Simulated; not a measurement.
# Infrared lines of La₂O₃

La₂O₃ in the trigonal space group P3̄m1, with a = 3.923 Å and c = 6.100 Å. Zone-centre modes computed with PBE+D3(BJ) by linear response (a plane-wave cutoff of 420 eV and 6 × 6 × 4 k-points), at the computed lattice constants. Each line is drawn with a width of 6 cm⁻¹, chosen for the plot; the lines are those of transverse modes, and the longitudinal ones of polar modes lie higher.

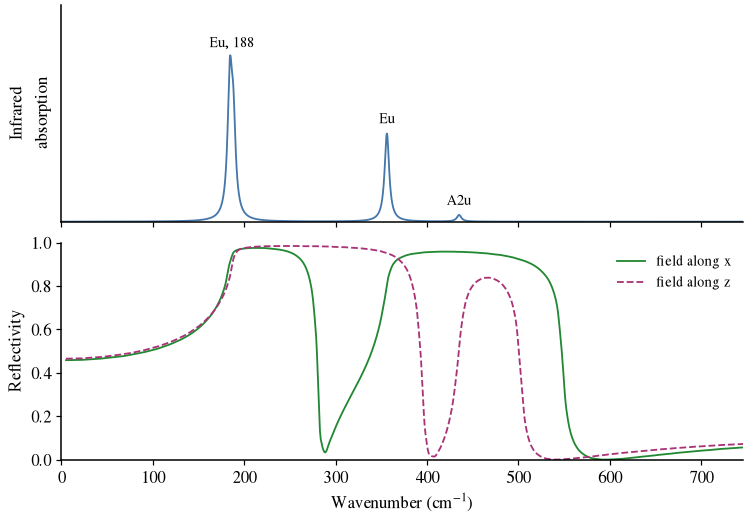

The primitive cell has five atoms, so there are 12 optical modes at the zone centre; they fall on eight frequencies. The strongest infrared line is the Eu one at 184.3 cm⁻¹. With the field along x more than 80 % of the light is reflected from about 180 to 275 cm⁻¹ and from about 355 to 535 cm⁻¹: reststrahlen bands. The reflectivity treats each mode as an oscillator whose damping is assumed to be 2 % of its frequency.

| frequency (cm⁻¹) | modes | infrared (strongest = 100) |
| --- | --- | --- |
| 101.3 | 2 | 0 |
| 184.3 | 2 | 100 |
| 188.1 | 1 | 64 |
| 188.6 | 1 | 0 |
| 356.1 | 2 | 67 |
| 387.3 | 1 | 0 |
| 390.3 | 2 | 0 |
| 435.1 | 1 | 5.0 |

The run (DFPT phonons, PBE+D3(BJ), La2O3, 5 atoms, k-mesh 6×6×4, cutoff 420 eV) took 77 s on 4 threads of Arm Neoverse V1, shared host.
